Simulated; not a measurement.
# KOs4C4: a trial structure relaxed, part 3 of 4

Aim: relax a trial structure of KOs4C4 and see where it ends.

DFT PBE, scalar-relativistic, plane waves, PAW. Earlier steps stand in the parts before.

## 5. Relaxation on the finer mesh

The end of the coarse run is made exact in the group found at a tolerance of 0.06 Å and reduced to its primitive cell.

Contents of input.yaml:

```yaml
crystal:
  lattice:
    - [3.471809314, 0.0, 0.0]
    - [-1.735904657, 3.006675063, 0.0]
    - [0.0, 0.0, 11.6178054397]
  atoms:
    - { symbol: K, position: [0.0, 0.0, 0.5] }
    - { symbol: Os, position: [0.6666666667, 0.3333333333, 0.9115128467] }
    - { symbol: Os, position: [0.3333333333, 0.6666666667, 0.0884871533] }
    - { symbol: Os, position: [0.3333333333, 0.6666666667, 0.7464768203] }
    - { symbol: Os, position: [0.6666666667, 0.3333333333, 0.2535231797] }
    - { symbol: C, position: [0.0, 0.0, 0.9372263576] }
    - { symbol: C, position: [0.0, 0.0, 0.0627736424] }
    - { symbol: C, position: [0.6666666667, 0.3333333333, 0.7122710528] }
    - { symbol: C, position: [0.3333333333, 0.6666666667, 0.2877289472] }
basis:
  ecutwfc: 420
kpoints:
  mp_grid: { grid: [12, 12, 4] }
hamiltonian:
  xc: pbe
scf:
  occupations: { method: gaussian, width: 0.1 }
output:
  forces: true
  stress: true
  eigenvalues: true
relax:
  adjacent_minimum: "off"
  f_tol: 0.01
  max_steps: 80
  cell: { stress_tol: 0.05 }
```

Command:

```sh
dft run input.yaml --threads 1 --pin off --max-ram 2560MiB --backend cpu --events-out ev --progress --plain --runs-dir out
```

Standard output:

```text
Warning: RAYON_NUM_THREADS=1 ignored (pool sized by the plan → 1); use --threads N
Engine: dft, x86_64-unknown-linux-gnu
Pseudopotentials: kind: paw
Pseudopotential: K, paw, valence charge 9, recommended cutoff 420 eV (normal), K.paw
Pseudopotential: Os, paw, valence charge 16, recommended cutoff 420 eV (normal), Os.paw
Pseudopotential: C, paw, valence charge 4, recommended cutoff 420 eV (normal), C.paw
Functional definition: PBE
  parameter kappa = 0.804
  parameter beta = 0.06672455060314922
  exchange = pbe_x(kappa = kappa, mu = beta*pi^2/3)
  correlation = pbe_c(beta = beta)
Crystal: 9 atoms, lattice volume = 121.274 Å³
Basis set: ecut = 420 eV, 2349 PW (Γ), exchange–correlation on 48×48×160 points (8 copies of the dense FFT grid, shifted against one another)
Bands: 54, of which v1, the nominal top of the filled ones, is band 45 counted from 1 (44 counted from 0)
Symmetry: 12 space group operations
Space group: P-3m1 (ITA 164), of the structure as read, at distance tolerance 4.9e-5 Å
k-points: 69 of 576
Non-local potential: K, projectors of the file, l = 0: 3, l = 1: 2, l = 2: 2
Non-local potential: Os, projectors of the file, l = 0: 3, l = 1: 2, l = 2: 2, l = 3: 1
Non-local potential: C, projectors of the file, l = 0: 2, l = 1: 2, l = 2: 1
PAW form: soft (Blöchl's): semilocal exchange-correlation on the pseudo side does not see the compensation charge
PAW one-centre angular grid: K, 110 points (default); XC on 64 Gauss nodes
PAW one-centre angular grid: Os, 590 points (default); XC on 64 Gauss nodes
PAW one-centre angular grid: C, 110 points (default); XC on 64 Gauss nodes
Initial density: superposition of atomic densities (neutral atoms: chi_scale 0, normalization atom), corrected by the library's trained network
Initial wavefunctions: pseudopotential atomic-orbital guess
Functional: x = pbe(κ = 0.804, μ = 0.2195149727645171), c = pbe(β = 0.06672455060314922)
SCF iter   1: F=—  HF=-48072.319509 eV  |F-HF|=—  |Δ(HF+E_count)|=         —  Δρ=1.77e-2  dr2=7.48e-1  ethr=1.77e-3  ⟨swp⟩=5.8  Hψ=13454  notcnv=0
preconditioner: auto → LDOS  [metal: Δε(μ)=0.006 eV  Ē_g=8.637 eV  σ=0.100 eV  W_gap=0.03  n_scr=38 (ndim 8)  ℏωp=25.0 eV  f_vac=0.036  D(μ)=4.26/eV (n_scr^D=38)  β→1.0]
SCF iter   2: F=—  HF=-48072.279583 eV  |F-HF|=—  |Δ(HF+E_count)|=   3.99e-2  Δρ=8.09e-3  dr2=1.45e-1  ethr=8.41e-4  ⟨swp⟩=2.0  Hψ=6074  notcnv=0  defer=156
SCF iter   3: F=—  HF=-48072.258400 eV  |F-HF|=—  |Δ(HF+E_count)|=   2.12e-2  Δρ=3.21e-3  dr2=2.90e-2  ethr=1.63e-4  ⟨swp⟩=2.0  Hψ=5860  notcnv=0  defer=156
SCF iter   4: F=—  HF=-48072.252528 eV  |F-HF|=—  |Δ(HF+E_count)|=   5.87e-3  Δρ=1.02e-3  dr2=1.19e-3  ethr=3.25e-5  ⟨swp⟩=2.0  Hψ=5039  notcnv=0  defer=156
SCF iter   5: F=—  HF=-48072.252417 eV  |F-HF|=—  |Δ(HF+E_count)|=   1.12e-4  Δρ=3.81e-4  dr2=1.45e-4  ethr=1.34e-6  ⟨swp⟩=2.0  Hψ=5218  notcnv=0  defer=156
SCF iter   6: F=—  HF=-48072.252398 eV  |F-HF|=—  |Δ(HF+E_count)|=   1.89e-5  Δρ=1.12e-4  dr2=5.12e-6  ethr=1.63e-7  ⟨swp⟩=2.0  Hψ=5373  notcnv=0  defer=156
SCF iter   7: F=—  HF=-48072.252376 eV  |F-HF|=—  |Δ(HF+E_count)|=   2.14e-5  Δρ=2.99e-5  dr2=4.53e-7  ethr=5.75e-9  ⟨swp⟩=2.0  Hψ=5564  notcnv=0  defer=156
SCF iter   8: F=-48072.252376 eV  HF=-48072.252377 eV  |F-HF|=5.16e-9  |Δ(HF+E_count)|=   1.32e-7  Δρ=5.82e-6  dr2=2.42e-8  ethr=1.12e-10  ⟨swp⟩=10.3  Hψ=14761  notcnv=0
SCF 1 converged in 8 iterations: F = -48072.252376 eV  dr2 = 2.42e-8
relax step   1: F+E_penalty+E_count = -48072.25237650 eV  Δ(F+E_penalty+E_count) = +0.000e0 eV  max|allowed force component| = 3.919e-1 eV/Å  Δτ_max = 0.0000 Å  P = +0.142 GPa  Ω = 121.274 Å³  (8 SCF iters, dr2 threshold 1.00e-7 eV, accepted)
Crystal: 9 atoms, lattice volume = 121.033 Å³
Initial density: handed on by an earlier stage of this run
Initial wavefunctions: those handed on with the density
iter 1 solved again at ethr=7.99e-6 eV; its pass at ethr=3.10e-3 eV (dr2=7.11e-3 eV) is discarded
SCF iter   1: F=—  HF=-48072.259637 eV  |F-HF|=—  |Δ(HF+E_count)|=         —  Δρ=2.12e-3  dr2=7.48e-3  ethr=7.99e-6  ⟨swp⟩=2.0  Hψ=16967  notcnv=0
preconditioner: auto → LDOS  [metal: Δε(μ)=0.034 eV  Ē_g=8.626 eV  σ=0.100 eV  W_gap=0.19  n_scr=38 (ndim 8)  ℏωp=25.0 eV  f_vac=0.035  D(μ)=4.50/eV (n_scr^D=38)  β→1.0]
SCF iter   2: F=—  HF=-48072.259007 eV  |F-HF|=—  |Δ(HF+E_count)|=   6.30e-4  Δρ=8.06e-4  dr2=1.34e-3  ethr=7.99e-6  ⟨swp⟩=2.0  Hψ=5815  notcnv=0
SCF iter   3: F=—  HF=-48072.258786 eV  |F-HF|=—  |Δ(HF+E_count)|=   2.21e-4  Δρ=4.16e-4  dr2=4.10e-4  ethr=1.51e-6  ⟨swp⟩=2.0  Hψ=6110  notcnv=0
SCF iter   4: F=—  HF=-48072.258677 eV  |F-HF|=—  |Δ(HF+E_count)|=   1.09e-4  Δρ=1.64e-4  dr2=3.34e-5  ethr=4.60e-7  ⟨swp⟩=2.0  Hψ=4916  notcnv=0
SCF iter   5: F=—  HF=-48072.258672 eV  |F-HF|=—  |Δ(HF+E_count)|=   4.90e-6  Δρ=6.15e-5  dr2=3.04e-6  ethr=3.75e-8  ⟨swp⟩=2.0  Hψ=4926  notcnv=0
SCF iter   6: F=-48072.258671 eV  HF=-48072.258672 eV  |F-HF|=1.48e-7  |Δ(HF+E_count)|=   2.50e-7  Δρ=2.05e-5  dr2=2.98e-7  ethr=1.01e-9  ⟨swp⟩=6.6  Hψ=14663  notcnv=0
the search or the solves at the SCF's close seem to have found levels that the self-consistency loop had missed (the run counts 1). By its estimate they hold under 1e-12 electrons; where the run keeps them, the occupations were computed again with them
SCF 2 converged in 6 iterations: F = -48072.258671 eV  dr2 = 2.98e-7
relax step   2: F+E_penalty+E_count = -48072.25867145 eV  Δ(F+E_penalty+E_count) = -6.295e-3 eV  max|allowed force component| = 3.005e-1 eV/Å  Δτ_max = 0.0183 Å  P = +0.504 GPa  Ω = 121.033 Å³  energy of the carried Pulay correction = +3.145e-4 eV  (6 SCF iters, dr2 threshold 9.00e-7 eV, accepted)
Crystal: 9 atoms, lattice volume = 121.179 Å³
Basis set: ecut = 420 eV, 2373 PW (Γ), exchange–correlation on 48×48×160 points (8 copies of the dense FFT grid, shifted against one another)
iter 1 solved again at ethr=2.58e-5 eV; its pass at ethr=3.10e-3 eV (dr2=2.30e-2 eV) is discarded
SCF iter   1: F=—  HF=-48072.265847 eV  |F-HF|=—  |Δ(HF+E_count)|=         —  Δρ=3.52e-3  dr2=2.47e-2  ethr=2.58e-5  ⟨swp⟩=2.0  Hψ=13368  notcnv=0
preconditioner: auto → LDOS  [metal: Δε(μ)=0.029 eV  Ē_g=8.597 eV  σ=0.100 eV  W_gap=0.16  n_scr=38 (ndim 8)  ℏωp=25.0 eV  f_vac=0.035  D(μ)=4.50/eV (n_scr^D=38)  β→1.0]
SCF iter   2: F=—  HF=-48072.262630 eV  |F-HF|=—  |Δ(HF+E_count)|=   3.22e-3  Δρ=1.95e-3  dr2=5.38e-3  ethr=2.58e-5  ⟨swp⟩=2.0  Hψ=5011  notcnv=0
SCF iter   3: F=—  HF=-48072.262617 eV  |F-HF|=—  |Δ(HF+E_count)|=   1.34e-5  Δρ=1.18e-3  dr2=3.03e-3  ethr=6.05e-6  ⟨swp⟩=2.0  Hψ=5600  notcnv=0
SCF iter   4: F=—  HF=-48072.261857 eV  |F-HF|=—  |Δ(HF+E_count)|=   7.60e-4  Δρ=5.35e-4  dr2=1.93e-4  ethr=3.40e-6  ⟨swp⟩=2.0  Hψ=5226  notcnv=0
SCF iter   5: F=—  HF=-48072.261806 eV  |F-HF|=—  |Δ(HF+E_count)|=   5.08e-5  Δρ=2.54e-4  dr2=2.53e-5  ethr=2.17e-7  ⟨swp⟩=2.0  Hψ=5627  notcnv=0
SCF iter   6: F=—  HF=-48072.261813 eV  |F-HF|=—  |Δ(HF+E_count)|=   6.83e-6  Δρ=6.64e-5  dr2=2.84e-6  ethr=2.84e-8  ⟨swp⟩=2.0  Hψ=5569  notcnv=0
SCF iter   7: F=-48072.261813 eV  HF=-48072.261813 eV  |F-HF|=3.53e-8  |Δ(HF+E_count)|=   5.06e-7  Δρ=1.49e-5  dr2=1.21e-7  ethr=1.01e-9  ⟨swp⟩=6.2  Hψ=13997  notcnv=0
SCF 3 converged in 7 iterations: F = -48072.261813 eV  dr2 = 1.21e-7
relax step   3: F+E_penalty+E_count = -48072.26181318 eV  Δ(F+E_penalty+E_count) = -3.142e-3 eV  max|allowed force component| = 1.274e-1 eV/Å  Δτ_max = 0.0147 Å  P = -0.353 GPa  Ω = 121.179 Å³  energy of the carried Pulay correction = +1.239e-4 eV  (7 SCF iters, dr2 threshold 9.00e-7 eV, accepted)
[... 10 lines left out ...]
relax step   4: F+E_penalty+E_count = -48072.26273759 eV  Δ(F+E_penalty+E_count) = -9.244e-4 eV  max|allowed force component| = 2.046e-2 eV/Å  Δτ_max = 0.0039 Å  P = +0.022 GPa  Ω = 121.096 Å³  energy of the carried Pulay correction = +2.321e-4 eV  (6 SCF iters, dr2 threshold 9.00e-7 eV, accepted)
[... 9 lines left out ...]
relax step   5: F+E_penalty+E_count = -48072.26277583 eV  Δ(F+E_penalty+E_count) = -3.824e-5 eV  max|allowed force component| = 9.530e-3 eV/Å  Δτ_max = 0.0010 Å  P = +0.018 GPa  Ω = 121.088 Å³  energy of the carried Pulay correction = +2.428e-4 eV  (5 SCF iters, dr2 threshold 2.62e-8 eV, accepted)
Initial wavefunctions: pseudopotential atomic-orbital guess (no wavefunctions were taken with the density)
iter 1 solved again at ethr=1.19e-7 eV; its pass at ethr=3.10e-3 eV (dr2=1.05e-4 eV) is discarded
SCF iter   1: F=—  HF=-48072.262640 eV  |F-HF|=—  |Δ(HF+E_count)|=         —  Δρ=6.85e-5  dr2=1.85e-7  ethr=1.19e-7  ⟨swp⟩=4.0  Hψ=23236  notcnv=0
preconditioner: auto → LDOS  [metal: Δε(μ)=0.026 eV  Ē_g=8.612 eV  σ=0.100 eV  W_gap=0.14  n_scr=38 (ndim 8)  ℏωp=25.0 eV  f_vac=0.035  D(μ)=4.47/eV (n_scr^D=38)  β→1.0]
SCF iter   2: F=—  HF=-48072.262652 eV  |F-HF|=—  |Δ(HF+E_count)|=   1.18e-5  Δρ=3.86e-6  dr2=1.20e-8  ethr=2.08e-10  ⟨swp⟩=2.2  Hψ=6536  notcnv=0
SCF iter   3: F=—  HF=-48072.262652 eV  |F-HF|=—  |Δ(HF+E_count)|=  7.06e-10  Δρ=1.98e-6  dr2=3.57e-9  ethr=1.35e-11  ⟨swp⟩=2.0  Hψ=5808  notcnv=0
SCF iter   4: F=—  HF=-48072.262652 eV  |F-HF|=—  |Δ(HF+E_count)|=   1.41e-9  Δρ=8.35e-7  dr2=2.98e-10  ethr=4.01e-12  ⟨swp⟩=2.0  Hψ=5302  notcnv=0
SCF iter   5: F=—  HF=-48072.262652 eV  |F-HF|=—  |Δ(HF+E_count)|=  2.91e-11  Δρ=4.56e-7  dr2=1.84e-10  ethr=1.00e-12  ⟨swp⟩=5.8  Hψ=13231  notcnv=0
SCF iter   6: F=-48072.262652 eV  HF=-48072.262652 eV  |F-HF|=2.91e-11  |Δ(HF+E_count)|=  5.31e-10  Δρ=1.38e-7  dr2=1.34e-11  ethr=1.00e-12  ⟨swp⟩=3.2  Hψ=12153  notcnv=0
SCF 6 converged in 6 iterations: F = -48072.262652 eV  dr2 = 1.34e-11
relax step   6: F+E_penalty+E_count = -48072.26265208 eV  Δ(F+E_penalty+E_count) = +1.237e-4 eV  max|allowed force component| = 9.396e-3 eV/Å  Δτ_max = 0.0000 Å  P = +0.018 GPa  Ω = 121.088 Å³  stress off target by 4.31e-2 GPa  SCF on the basis re-selected at this cell (its energy is not comparable with the rows above)  (6 SCF iters)
basis re-selected at this cell: Δ(F+E_penalty+E_count) = +1.237e-4 eV, ΔP = +0.000 GPa vs the last step (what re-selecting the basis moved, of the pressure what is left beyond the Pulay correction that the steps carried, after the strain that the cell walked since its last selection, with what the two solves' SCF thresholds leave and, on support functions, any second-order correction that the steps lacked; it is no measure of the basis error at this ecutwfc). This SCF's stress stands 4.31e-2 GPa from its target on what of the cell is left free (relax.cell.stress_tol is 5.00e-2 GPa) and its largest allowed force component is 9.40e-3 eV/Å (relax.f_tol is 1.00e-2 eV/Å): within both
SCF converged after 6 iterations
Free energy (F): -48072.262652 eV
Harris-Foulkes:  -48072.262652 eV  (|F-HF|=2.91e-11)
Internal energy: -48072.240289 eV  (E = F + TS)
E sigma→0 (E₀):  -48072.251470 eV
Entropy (-TS):   -0.022363 eV (-2.485 meV/atom)
Fermi energy:    15.582688 eV
--- Per-component energies (eV) ---
  E_band       = -798.609169
  E_kinetic    = 2857.554616
  E_local      = -10476.193152  (includes V_loc(G=0)·N_el)
  E_nonlocal   = 113.878158
  E_hartree    = 4567.338482
  E_xc         = -1391.500544
  E_vxc        = -1535.714925  (∫ρ·V_xc dr)
  E_paw        = -37225.147173  (= ΣΔE_a)
  E_vpaw       = -892.810261  (= ΣTr[D̂ρ^β])
  E_aug_tail   = -0.000320  (compensation charges beyond the density's cutoff)
  E_ewald      = -6518.170356
  E_smearing   = -0.022363  (= −TS)
  E_closure    = -0.000000  (closes the sum)
  Σ components = -48072.262652   (vs F -48072.262652, Δ=0.00e0)
--- Forces (eV/Å), atoms counted from 1 ---
  atom   1  K      0.00000000    -0.00000000     0.00000000
  atom   2  Os     0.00000000     0.00000000    -0.00939583
  atom   3  Os    -0.00000000    -0.00000000     0.00939583
  atom   4  Os     0.00000000     0.00000000     0.00178720
  atom   5  Os    -0.00000000    -0.00000000    -0.00178720
  atom   6  C      0.00000000     0.00000000     0.00200148
  atom   7  C     -0.00000000    -0.00000000    -0.00200148
  atom   8  C      0.00000000     0.00000000     0.00413838
  atom   9  C      0.00000000    -0.00000000    -0.00413838
  max |Σ_I F_I| component: 1.25e-16 eV/Å
--- Stress (GPa, compression-positive) ---
        0.043104      -0.000000      -0.000000
       -0.000000       0.043104      -0.000000
       -0.000000      -0.000000      -0.031241
  P = ⅓ Tr σ = 0.0183 GPa (0.183 kbar)
--- Band table (eV; the first three rows and the last of 69) ---
  k-point 0: bands = ["-70.9314", "-70.9059", "-70.4776", "-70.4775", "-30.5243", "-30.4857", "-30.4857", "-30.4015", "-30.4015", "-30.2922", "-30.0852", "-30.0852", "-30.0823", "-30.0823", "-29.5798", "-29.5700", "-15.0229", "-0.9074", "1.3613", "1.7852", "1.7852", "2.9907", "3.0165", "4.7225", "7.5546", "7.5546", "9.4251", "9.4510", "9.4510", "9.7733", "9.7733", "10.4079", "10.4079", "11.0422", "11.4968", "12.6229", "12.6229", "13.5217", "13.9510", "13.9510", "14.3281", "15.2731", "15.2731", "15.8220", "15.8220", "17.0729", "17.7320", "17.8128", "19.7370", "19.7626", "20.2575", "20.5796", "20.5796", "21.3407"]
  k-point 1: bands = ["-70.9314", "-70.9059", "-70.4776", "-70.4775", "-30.5243", "-30.4857", "-30.4857", "-30.4015", "-30.4015", "-30.2922", "-30.0852", "-30.0852", "-30.0823", "-30.0823", "-29.5797", "-29.5700", "-15.0229", "-0.9078", "1.3690", "1.7852", "1.7852", "2.8538", "3.1537", "4.7148", "7.5546", "7.5546", "9.4280", "9.4527", "9.4527", "9.7703", "9.7703", "10.4093", "10.4093", "11.0189", "11.5129", "12.6244", "12.6244", "13.5909", "13.9452", "13.9452", "14.2582", "15.2833", "15.2833", "15.8170", "15.8170", "16.9005", "17.7591", "18.0840", "19.6103", "19.6762", "20.3763", "20.5467", "20.5467", "21.4153"]
  k-point 2: bands = ["-70.9314", "-70.9059", "-70.4775", "-70.4775", "-30.5243", "-30.4857", "-30.4857", "-30.4015", "-30.4015", "-30.2922", "-30.0852", "-30.0852", "-30.0823", "-30.0823", "-29.5797", "-29.5700", "-15.0229", "-0.9083", "1.3767", "1.7852", "1.7852", "2.7912", "3.2165", "4.7071", "7.5546", "7.5546", "9.4309", "9.4544", "9.4544", "9.7674", "9.7674", "10.4107", "10.4107", "10.9973", "11.5274", "12.6259", "12.6259", "13.6798", "13.9395", "13.9395", "14.1682", "15.2936", "15.2936", "15.8118", "15.8118", "16.7878", "17.7522", "18.3732", "19.4587", "19.5841", "20.4873", "20.5168", "20.5168", "21.5303"]
  k-point 68: bands = ["-70.9158", "-70.9158", "-70.4763", "-70.4763", "-30.5869", "-30.5678", "-30.5678", "-30.4422", "-30.3760", "-30.3760", "-30.1180", "-30.1070", "-30.0761", "-30.0761", "-29.5743", "-29.5743", "-14.8974", "0.2198", "1.2233", "1.2233", "1.7076", "4.5493", "4.5493", "6.3586", "8.0445", "8.0445", "8.6414", "10.2275", "10.2275", "10.8130", "10.8130", "11.3368", "11.3368", "11.7822", "11.9765", "12.3296", "12.6652", "12.6652", "13.1559", "13.3011", "13.6881", "13.6881", "14.2078", "15.5324", "15.7696", "15.7696", "16.4497", "16.4497", "17.6532", "17.6532", "17.6779", "18.1578", "18.1879", "19.4112"]
--- Relaxed structure (5 steps of the walk, 5 accepted, 1 SCFs on fresh bases) ---
  F+E_penalty+E_count = -48072.26265208 eV   max|allowed force component| = 9.396e-3 eV/Å   (the final SCF, on the basis selected at the relaxed cell)
  cell:  # Å, volume = 121.0877 Å³
    - [3.4799943498417933, -3.96249700902985e-33, 4.968383494601197e-19]
    - [-1.7399971749208967, 3.013763511989304, -2.4841917473005394e-19]
    - [1.6625830386916095e-18, 2.169786499230298e-32, 11.545489992082182]
  atoms:
    - { symbol: K, position: [1.925929944387236e-34, 8.422064806168338e-35, 0.5] }
    - { symbol: Os, position: [0.6666666666666666, 0.33333333333333337, 0.9125460982184631] }
    - { symbol: Os, position: [0.33333333333333337, 0.6666666666666667, 0.08745390178153666] }
    - { symbol: Os, position: [0.33333333333333337, 0.6666666666666667, 0.7475205751340657] }
    - { symbol: Os, position: [0.6666666666666666, 0.33333333333333337, 0.25247942486593394] }
    - { symbol: C, position: [1.7649138941874787e-19, -1.8267577185210231e-34, 0.9358011887816798] }
    - { symbol: C, position: [-1.7649138941874742e-19, 4.8990320633063785e-34, 0.06419881121831994] }
    - { symbol: C, position: [0.6666666666666666, 0.33333333333333337, 0.7130892326804706] }
    - { symbol: C, position: [0.33333333333333337, 0.6666666666666667, 0.2869107673195292] }
```

Wall time 1.8 min (1 thread of AMD EPYC 7B13 (Zen 3), shared host); peak memory 0.68 GiB.

Relaxation path:

| step | energy from step 1 (eV/cell) | largest force component (eV/Å) | pressure (GPa) | volume (Å³) |
| --- | --- | --- | --- | --- |
| 1 | 0.0000 | 0.3919 | 0.14 | 121.27 |
| 2 | -0.0063 | 0.3005 | 0.50 | 121.03 |
| 3 | -0.0094 | 0.1274 | -0.35 | 121.18 |
| 4 | -0.0104 | 0.0205 | 0.02 | 121.10 |
| 5 | -0.0104 | 0.0095 | 0.02 | 121.09 |
| 6 | -0.0103 | 0.0094 | 0.02 | 121.09 |

Step 1 is the start. Step 6 repeats the geometry before it on a plane-wave basis chosen anew for that cell, so its energy need not be comparable with the rows above.

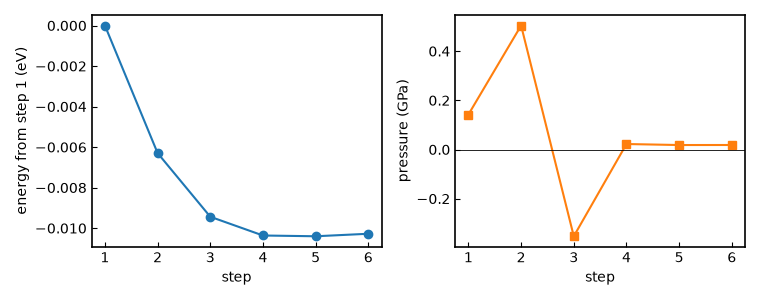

Energy and pressure along the relaxation.

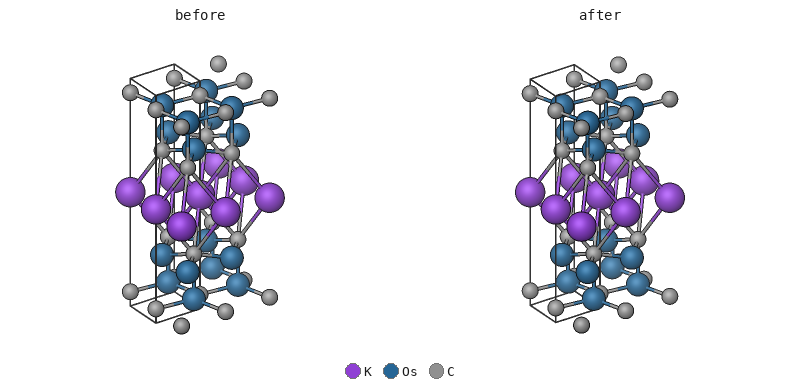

The structure before (left) and after (right) the relaxation, drawn at the same scale.

|  | before | after | change |
| --- | --- | --- | --- |
| a (Å) | 3.472 | 3.480 | +0.2 % |
| b (Å) | 3.472 | 3.480 | +0.2 % |
| c (Å) | 11.618 | 11.545 | -0.6 % |
| volume (Å³/atom) | 13.47 | 13.45 | -0.2 % |
| shortest distance (Å) | 1.459 | 1.482 | +1.6 % |
| space group (0.01 Å) | P-3m1 | P-3m1 | same |

The run keeps the 12 symmetry operations of the start, so it could not have lowered the symmetry.

(Continued in part 4 of 4.)
